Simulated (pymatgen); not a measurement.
# What a change of the lattice constants does to the lines of EuAgP

EuAgP in the hexagonal space group P6₃/mmc, a = 4.395 Å and c = 8.057 Å. Kinematic patterns for Mo Kα₁ radiation (0.7093 Å), computed for this cell and for copies with all axes scaled by −1.0 % and +1.0 %.

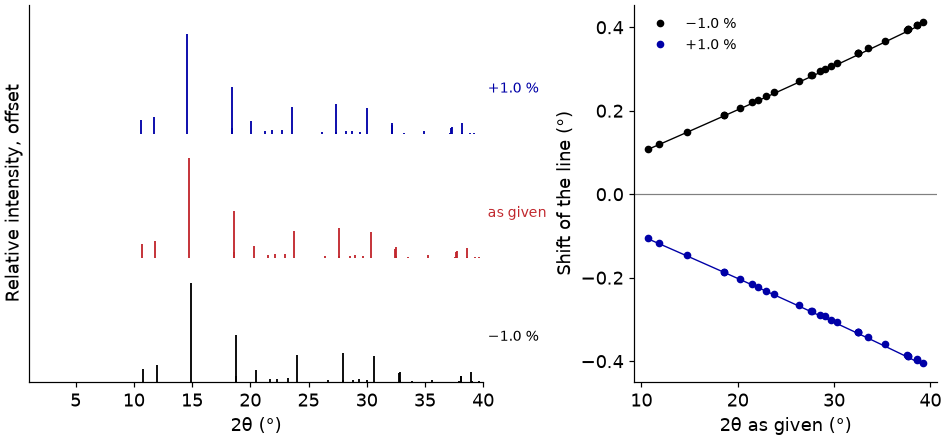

When every axis shrinks by 1.0 %, (100) at 10.69° moves by 0.11° and (310) at 39.26° by 0.41°. Differentiating Bragg's law gives Δ(2θ) = −2 tan θ · Δd/d (the curves on the right), so the same strain shifts lines at high angles most. That's why lattice constants are best taken from them.

Wall times of the underlying runs (pymatgen, X-ray powder pattern, EuAgP):

| hardware | runs | wall time |
| --- | --- | --- |
| 1 thread of Arm Neoverse N1, overloaded host | 1 | 12 s |
| 1 thread of Arm Neoverse N1, shared host | 2 | 5.9 to 6.2 s each |
